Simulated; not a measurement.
**Al: geometry relaxation**

Al (slab, 4 atoms in the cell), computed with DFT LDA, scalar-relativistic, plane waves, PAW, PAW set soft_1, no spin polarisation.

The structure derives from an entry of the Crystallography Open Database. The input holds or restrains some coordinates. Forces given for the steps count only the free coordinates.

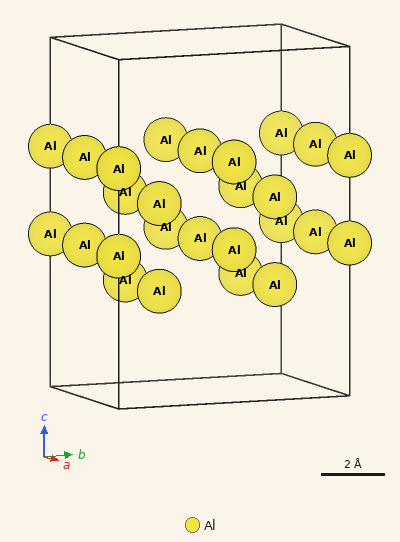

The starting structure (spheres-only view of the 2 × 2 repeat of the cell, with the vacuum cut short, seen slightly off an axis). An atom can appear more than once, as a periodic image.

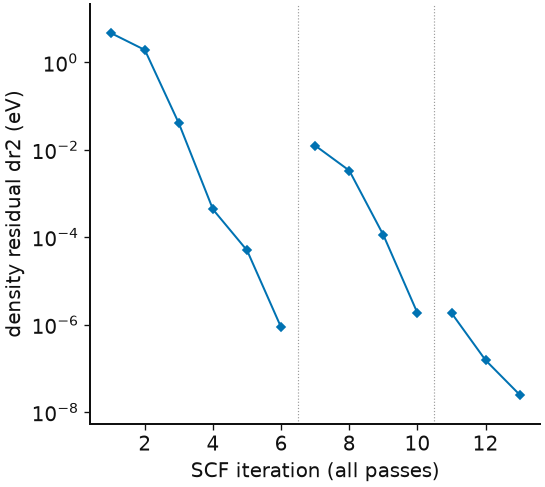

Convergence of the self-consistent field: density residual dr2 against the SCF iteration. The dotted lines part the SCF passes of the relaxation: geometry steps, rejected trials and re-solves on a re-selected basis. The passes take 6, 4 and 3 iterations.

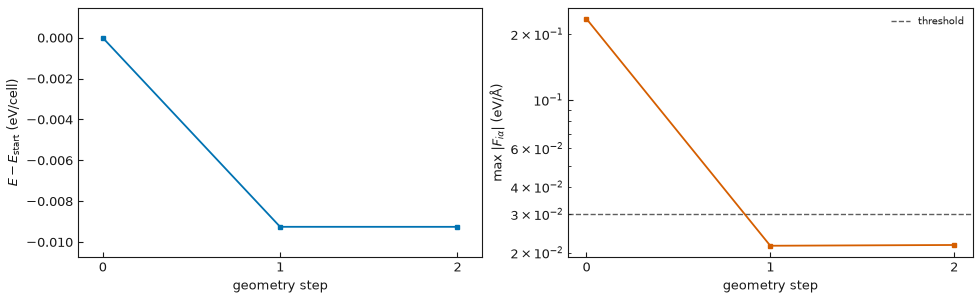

Progress of the restrained relaxation, step by step (the first geometry is step 0 here and step 1 in the log).

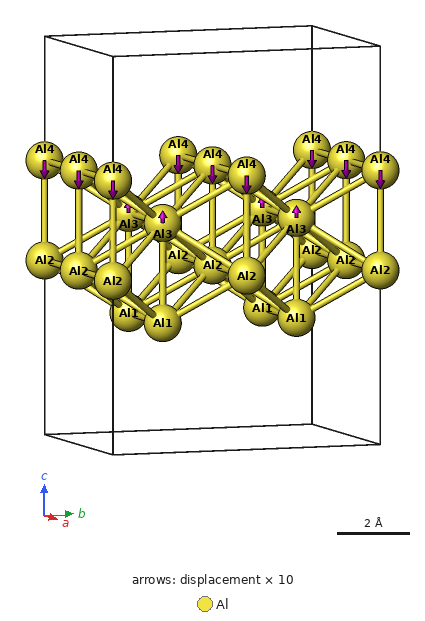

The starting structure with the displacements as pink arrows, magnified 10 times (ball-and-stick view of the 2 × 2 repeat of the cell, with the vacuum cut short, seen slightly off an axis). The largest move is that of Al4, 0.053 Å. The cell stays as it was. Among the contacts that change: Al2–Al4 2.817 → 2.764 Å, Al3–Al4 2.817 → 2.773 Å, Al1–Al3 2.817 → 2.854 Å, Al2–Al3 2.817 → 2.836 Å. The energy falls by 9.3 meV per cell of the calculation in 2 geometry steps. The largest force component goes from 0.24 to 0.022 eV/Å. (Atoms are counted from 1 in the order of the input.)

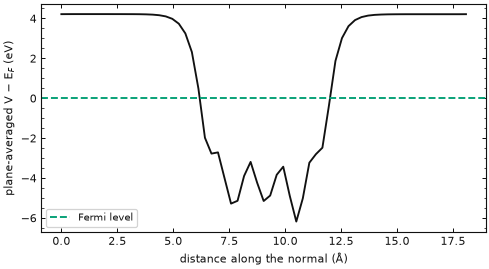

Plane average of the electrostatic potential energy of an electron across the cell, from the Fermi level. The vacuum level lies 4.21 eV above the Fermi level.

The input and output of the run follow.

## Input
```yaml
crystal:
  lattice:
    - [2.817186551, 0.0, 0.0]
    - [0.0, 3.9841034282, 0.0]
    - [0.0, 0.0, 18.2257798265]
  atoms:
    - { symbol: Al, position: [0.5, 0.5, 0.3840713575] }
    - { symbol: Al, position: [0.0, 0.0, 0.4613571192] }
    - { symbol: Al, position: [0.5, 0.5, 0.5386428808] }
    - { symbol: Al, position: [0.0, 0.0, 0.6159286425] }
basis:
  ecutwfc: 420
kpoints:
  mp_grid: { grid: [10, 7, 1] }
hamiltonian:
  xc: lda
  pseudopotentials: { kind: paw, paw: { folder: soft_1 } }
scf:
  occupations: { method: gaussian, width: 0.1 }
output:
  forces: true
  eigenvalues: true
relax:
  adjacent_minimum: "off"
  f_tol: 0.03
  max_steps: 50
  constraints: [{ sites: [0, 1] }]
efield:
  axis: 3
  dipole_correction: true
  ramp_width: 0.04
```

Run as:
```bash
dft run input.yaml --threads 2 --pin off --max-ram 6144MiB --backend cpu --events-out ev --progress --plain --runs-dir out
```

## Output
```
Warning: [file] the record states the generating functional pbe (its physics header spells it `PBE`), which answers neither for hamiltonian.xc's functional nor for the lda family's — results may be inconsistent (PPs are generated against a specific XC)
Engine: dft, aarch64-unknown-linux-gnu
Pseudopotentials: kind: paw
Pseudopotential: Al, paw, valence charge 3, recommended cutoff 420 eV (normal), [file]
Functional definition: SPW92
  exchange = slater_x
  correlation = pw_c
Crystal: 4 atoms, lattice volume = 204.565 Å³
Basis set: ecut = 420 eV, 4049 PW (Γ)
Bands: 10, of which v1, the nominal top of the filled ones, is band 6 counted from 1 (5 counted from 0)
Symmetry: 4 space group operations
k-points: 24 of 70
Non-local potential: Al, projectors of the file, l = 0: 2, l = 1: 2, l = 2: 1
PAW form: soft (Blöchl's): semilocal exchange-correlation on the pseudo side does not see the compensation charge
PAW frozen core: Al, regenerated for the run's functional, and the local potential with it (the file was generated under x = pbe(κ = 0.804, μ = 0.2195149727645171), c = pbe(β = 0.06672455060314922))
PAW one-centre angular grid: Al, 110 points (default); XC on 64 Gauss nodes
Initial density: superposition of atomic densities (neutral atoms: chi_scale 0, normalization atom)
Initial wavefunctions: pseudopotential atomic-orbital guess
Functional: x = slater, c = lda
SCF iter   1: F=—  HF=-2050.973662 eV  |F-HF|=—  |Δ(HF+E_count)|=         —  Δρ=1.78e-2  dr2=4.72e0  ethr=3.10e-3  p=0.000 e·Å  D=1.70e-15 V/Å  ΔV_dip=-0.00 eV  dr2_dipole=1.54e-6  V_vac-E_F(+/−)=6.57/6.57 eV  ⟨swp⟩=8.5  Hψ=2247  notcnv=0
efield: sawtooth ramp at fractional position 0.9800 (placed from the atoms, in the widest stretch of the axis that holds none; the zero of the levels goes with the place), width 0.0400; the density the first Hamiltonian is built on has a dipole p = 0.000 e·Å; the dipole correction subtracts the counter field D = 1.70e-15 V/Å, which shifts the + side's vacuum level by -0.00 eV against the − side's; the planar-averaged density in the ramp window peaks in size at 3.2e-8 e/Å³
preconditioner: auto → LDOS  [metal: Δε(μ)=0.032 eV  Ē_g=6.341 eV  σ=0.100 eV  W_gap=0.18  n_scr=14 (ndim 8)  ℏωp=9.0 eV  f_vac=0.482  D(μ)=2.17/eV (n_scr^D=8)  β→1.0]
SCF iter   2: F=—  HF=-2050.284693 eV  |F-HF|=—  |Δ(HF+E_count)|=   6.89e-1  Δρ=1.32e-2  dr2=1.93e0  ethr=3.10e-3  p=0.000 e·Å  D=1.42e-4 V/Å  ΔV_dip=-0.00 eV  dr2_dipole=8.10e-7  V_vac-E_F(+/−)=3.38/3.38 eV  ⟨swp⟩=4.2  Hψ=777  notcnv=0  defer=1
SCF iter   3: F=—  HF=-2050.006569 eV  |F-HF|=—  |Δ(HF+E_count)|=   2.78e-1  Δρ=1.75e-3  dr2=4.01e-2  ethr=3.10e-3  p=0.000 e·Å  D=1.71e-5 V/Å  ΔV_dip=-0.00 eV  dr2_dipole=6.49e-7  V_vac-E_F(+/−)=4.49/4.49 eV  ⟨swp⟩=3.8  Hψ=639  notcnv=0  defer=1
SCF iter   4: F=—  HF=-2049.999613 eV  |F-HF|=—  |Δ(HF+E_count)|=   6.96e-3  Δρ=3.66e-4  dr2=4.32e-4  ethr=3.34e-4  p=0.000 e·Å  D=9.19e-6 V/Å  ΔV_dip=-0.00 eV  dr2_dipole=1.82e-13  V_vac-E_F(+/−)=4.22/4.22 eV  ⟨swp⟩=2.0  Hψ=340  notcnv=0  defer=1
SCF iter   5: F=—  HF=-2049.999551 eV  |F-HF|=—  |Δ(HF+E_count)|=   6.15e-5  Δρ=1.07e-4  dr2=4.99e-5  ethr=3.60e-6  p=-0.000 e·Å  D=-7.09e-6 V/Å  ΔV_dip=0.00 eV  dr2_dipole=2.61e-8  V_vac-E_F(+/−)=4.20/4.20 eV  ⟨swp⟩=2.2  Hψ=401  notcnv=0  defer=1
SCF iter   6: F=-2049.999554 eV  HF=-2049.999554 eV  |F-HF|=4.28e-7  |Δ(HF+E_count)|=   2.46e-6  Δρ=1.88e-5  dr2=8.61e-7  ethr=1.88e-7  p=0.000 e·Å  D=3.17e-6 V/Å  ΔV_dip=-0.00 eV  dr2_dipole=2.02e-9  V_vac-E_F(+/−)=4.20/4.20 eV  ⟨swp⟩=10.8  Hψ=1767  notcnv=0
SCF 1 converged in 6 iterations: F = -2049.999554 eV  dr2 = 8.61e-7
  greatest PAW one-centre occupation: 0.489 electrons in one spin orbital (limit 2), on the Al atom at site 0 (counted from 0), in its partial waves of l = 0
relax step   1: F+E_penalty+E_count = -2049.99955410 eV  Δ(F+E_penalty+E_count) = +0.000e0 eV  max|allowed force component| = 2.353e-1 eV/Å  Δτ_max = 0.0000 Å  (6 SCF iters, dr2 threshold 2.25e-5 eV, accepted)
Initial density: handed on by an earlier stage of this run
Initial wavefunctions: those handed on with the density
iter 1 solved again at ethr=9.90e-5 eV; its pass at ethr=3.10e-3 eV (dr2=1.19e-2 eV) is discarded
SCF iter   1: F=—  HF=-2050.010964 eV  |F-HF|=—  |Δ(HF+E_count)|=         —  Δρ=1.02e-3  dr2=1.25e-2  ethr=9.90e-5  p=0.000 e·Å  D=3.17e-6 V/Å  ΔV_dip=-0.00 eV  dr2_dipole=1.59e-3  V_vac-E_F(+/−)=4.20/4.20 eV  ⟨swp⟩=1.4  Hψ=1361  notcnv=0  defer=1
efield: sawtooth ramp at fractional position 0.9800 (handed on by an earlier solve), width 0.0400; the density the first Hamiltonian is built on has a dipole p = 0.000 e·Å; the dipole correction subtracts the counter field D = 3.17e-6 V/Å, which shifts the + side's vacuum level by -0.00 eV against the − side's; the planar-averaged density in the ramp window peaks in size at 8.6e-7 e/Å³
preconditioner: auto → LDOS  [metal: Δε(μ)=0.081 eV  Ē_g=6.062 eV  σ=0.100 eV  W_gap=0.42  n_scr=14 (ndim 8)  ℏωp=9.0 eV  f_vac=0.509  D(μ)=2.01/eV (n_scr^D=6)  β→1.0]
SCF iter   2: F=—  HF=-2050.009377 eV  |F-HF|=—  |Δ(HF+E_count)|=   1.59e-3  Δρ=6.81e-4  dr2=3.35e-3  ethr=9.90e-5  p=0.002 e·Å  D=1.54e-3 V/Å  ΔV_dip=-0.03 eV  dr2_dipole=6.75e-5  V_vac-E_F(+/−)=4.19/4.22 eV  ⟨swp⟩=2.5  Hψ=379  notcnv=0  defer=1
SCF iter   3: F=—  HF=-2050.008824 eV  |F-HF|=—  |Δ(HF+E_count)|=   5.54e-4  Δρ=1.04e-4  dr2=1.12e-4  ethr=2.80e-5  p=0.000 e·Å  D=3.49e-5 V/Å  ΔV_dip=-0.00 eV  dr2_dipole=8.08e-6  V_vac-E_F(+/−)=4.21/4.21 eV  ⟨swp⟩=2.3  Hψ=371  notcnv=0  defer=1
SCF iter   4: F=-2050.008805 eV  HF=-2050.008806 eV  |F-HF|=7.33e-7  |Δ(HF+E_count)|=   1.79e-5  Δρ=2.11e-5  dr2=1.84e-6  ethr=2.88e-8  p=0.000 e·Å  D=3.14e-4 V/Å  ΔV_dip=-0.01 eV  dr2_dipole=3.66e-7  V_vac-E_F(+/−)=4.21/4.22 eV  ⟨swp⟩=7.1  Hψ=1836  notcnv=0
SCF 2 converged in 4 iterations: F = -2050.008805 eV  dr2 = 1.84e-6
  greatest PAW one-centre occupation: 0.488 electrons in one spin orbital (limit 2), on the Al atom at site 0 (counted from 0), in its partial waves of l = 0
relax step   2: F+E_penalty+E_count = -2050.00880494 eV  Δ(F+E_penalty+E_count) = -9.251e-3 eV  max|allowed force component| = 2.152e-2 eV/Å  Δτ_max = 0.0535 Å  (4 SCF iters, dr2 threshold 3.46e-6 eV, accepted)
iter 1 solved again at ethr=1.53e-8 eV; its pass at ethr=3.10e-3 eV (dr2=1.84e-6 eV) is discarded
SCF iter   1: F=—  HF=-2050.008806 eV  |F-HF|=—  |Δ(HF+E_count)|=         —  Δρ=2.11e-5  dr2=1.84e-6  ethr=1.53e-8  p=0.000 e·Å  D=3.14e-4 V/Å  ΔV_dip=-0.01 eV  dr2_dipole=3.66e-7  V_vac-E_F(+/−)=4.21/4.22 eV  ⟨swp⟩=1.0  Hψ=1056  notcnv=0
efield: sawtooth ramp at fractional position 0.9800 (handed on by an earlier solve), width 0.0400; the density the first Hamiltonian is built on has a dipole p = 0.000 e·Å; the dipole correction subtracts the counter field D = 3.14e-4 V/Å, which shifts the + side's vacuum level by -0.01 eV against the − side's; the planar-averaged density in the ramp window peaks in size at 7.5e-7 e/Å³
preconditioner: auto → LDOS  [metal: Δε(μ)=0.073 eV  Ē_g=6.060 eV  σ=0.100 eV  W_gap=0.38  n_scr=14 (ndim 8)  ℏωp=9.0 eV  f_vac=0.508  D(μ)=1.98/eV (n_scr^D=6)  β→1.0]
SCF iter   2: F=—  HF=-2050.008806 eV  |F-HF|=—  |Δ(HF+E_count)|=   6.40e-7  Δρ=5.50e-6  dr2=1.53e-7  ethr=1.53e-8  p=0.000 e·Å  D=3.07e-4 V/Å  ΔV_dip=-0.01 eV  dr2_dipole=6.44e-9  V_vac-E_F(+/−)=4.21/4.22 eV  ⟨swp⟩=1.2  Hψ=259  notcnv=0
SCF iter   3: F=-2050.008806 eV  HF=-2050.008806 eV  |F-HF|=3.34e-9  |Δ(HF+E_count)|=   3.20e-8  Δρ=2.38e-6  dr2=2.49e-8  ethr=8.33e-10  p=0.000 e·Å  D=3.28e-4 V/Å  ΔV_dip=-0.01 eV  dr2_dipole=4.46e-10  V_vac-E_F(+/−)=4.21/4.22 eV  ⟨swp⟩=5.9  Hψ=1092  notcnv=0
SCF 3 converged in 3 iterations: F = -2050.008806 eV  dr2 = 2.49e-8
relax step   3: F+E_penalty+E_count = -2050.00880635 eV  Δ(F+E_penalty+E_count) = -1.401e-6 eV  max|allowed force component| = 2.169e-2 eV/Å  Δτ_max = 0.0000 Å  (3 SCF iters, accepted)
SCF converged after 3 iterations
Free energy (F): -2050.008806 eV
Harris-Foulkes:  -2050.008806 eV  (|F-HF|=3.34e-9)
Internal energy: -2049.998894 eV  (E = F + TS)
E sigma→0 (E₀):  -2050.003850 eV
Entropy (-TS):   -0.009912 eV (-2.478 meV/atom)
Fermi energy:    -0.285503 eV
Dipole field:    D = 0.000300 V/Å  (p = 0.000339 e·Å, saw-weighted, corrected)
Work function:   Φ+ = 4.2108 eV   Φ− = 4.2163 eV
Levels:          The Fermi level and band energies are counted from a zero that moves with the ramp; work functions are not
--- Per-component energies (eV) ---
  E_band       = -52.387169
  E_kinetic    = 85.454074
  E_local      = -1612.143178  (includes V_loc(G=0)·N_el)
  E_nonlocal   = 43.385886
  E_hartree    = 779.878880
  E_xc         = -146.209355
  E_vxc        = -113.540649  (∫ρ·V_xc dr)
  E_paw        = -1780.776383  (= ΣΔE_a)
  E_vpaw       = -15.298052  (= ΣTr[D̂ρ^β])
  E_aug_tail   = -0.000017  (compensation charges beyond the density's cutoff)
  E_efield     = 0.000000  (sawtooth field / dipole correction)
  E_vefield    = 0.000015  (∫n·V_field dr)
  E_ewald      = 580.188333
  E_core_change = 0.222866  (= ΣΔE_core)
  E_smearing   = -0.009912  (= −TS)
  E_closure    = -0.000000  (closes the sum)
  Σ components = -2050.008806   (vs F -2050.008806, Δ=0.00e0)
--- Forces (eV/Å), atoms counted from 1 ---
  atom   1  Al     0.00000000     0.00000000     0.23746634
  atom   2  Al     0.00000000    -0.00000000    -0.26611342
  atom   3  Al     0.00000000     0.00000000     0.00657246
  atom   4  Al     0.00000000     0.00000000     0.02168894
  max |Σ_I F_I| component: 3.86e-4 eV/Å
--- Band table (eV; the first three rows and the last of 24) ---
  k-point 0: bands = ["-10.7817", "-8.2602", "-4.8889", "-2.4620", "-1.7791", "-0.8937", "-0.0788", "1.0327", "1.9925", "3.4658"]
  k-point 1: bands = ["-10.5938", "-8.0813", "-4.7412", "-4.1647", "-1.6554", "-1.5941", "1.0709", "1.4514", "2.0525", "3.5442"]
  k-point 2: bands = ["-10.0326", "-7.5677", "-6.0854", "-4.4785", "-3.2666", "-1.4903", "0.6094", "1.8076", "3.6054", "3.9904"]
  k-point 23: bands = ["-4.6522", "-4.6216", "-3.4125", "-3.3459", "-2.2087", "-2.1872", "-0.7650", "-0.7088", "1.2341", "1.2478"]
--- Relaxed structure (3 steps of the walk, 3 accepted, 0 SCFs on fresh bases) ---
  F+E_penalty+E_count = -2050.00880635 eV   max|allowed force component| = 2.169e-2 eV/Å
  atoms:
    - { symbol: Al, position: [0.5, 0.49999999999999994, 0.3840713575] }
    - { symbol: Al, position: [0.0, 0.0, 0.4613571192] }
    - { symbol: Al, position: [0.5, 0.49999999999999994, 0.5406565496038742] }
    - { symbol: Al, position: [0.0, -7.449809956266177e-19, 0.6129949847607185] }
```

## Trajectory as extended XYZ (Å, eV, eV/Å), 3 frames, from step=1 to step=3
```
4
Lattice="2.8172 0.0000 0.0000 0.0000 3.9841 0.0000 0.0000 0.0000 18.2258" Properties=species:S:1:pos:R:3:forces:R:3 step=1 energy=-2049.99955
Al    1.4086    1.9921    7.0000    0.0000   0.0000   0.2016
Al    0.0000    0.0000    8.4086    0.0000   0.0000  -0.2355
Al    1.4086    1.9921    9.8172    0.0000   0.0000   0.2353
Al    0.0000    0.0000   11.2258    0.0000   0.0000  -0.2015
4
Lattice="2.8172 0.0000 0.0000 0.0000 3.9841 0.0000 0.0000 0.0000 18.2258" Properties=species:S:1:pos:R:3:forces:R:3 step=2 energy=-2050.00880
Al    1.4086    1.9921    7.0000    0.0000   0.0000   0.2375
Al    0.0000    0.0000    8.4086    0.0000   0.0000  -0.2658
Al    1.4086    1.9921    9.8539    0.0000   0.0000   0.0069
Al    0.0000    0.0000   11.1723    0.0000   0.0000   0.0215
4
Lattice="2.8172 0.0000 0.0000 0.0000 3.9841 0.0000 0.0000 0.0000 18.2258" Properties=species:S:1:pos:R:3:forces:R:3 step=3 energy=-2050.00881
Al    1.4086    1.9921    7.0000    0.0000   0.0000   0.2375
Al    0.0000    0.0000    8.4086    0.0000   0.0000  -0.2661
Al    1.4086    1.9921    9.8539    0.0000   0.0000   0.0066
Al    0.0000    0.0000   11.1723    0.0000   0.0000   0.0217
```

## Summary

| quantity | value |
| --- | --- |
| outcome | converged under the restraints of the input |
| electrons treated | 12 |
| free energy | −2050.0088 eV |
| work function, top face | 4.21 eV |
| work function, bottom face | 4.22 eV |
| Fermi energy | −0.286 eV |
| gap on the k-point mesh | none (metallic) |
| final volume | 204.57 Å³ |
| work function (upper face) | 4.21 eV |
| largest force (length of the vector) at the end, held atoms and coordinates included | 0.266 eV/Å |
| hardware | 2 threads of Arm Neoverse V1, 24 GiB of memory available, shared host |
| wall time | 7.8 s (CPU time 15 s) |
| peak memory | 0.36 GiB |

Warnings of the run: the PAW datasets were made with another functional.
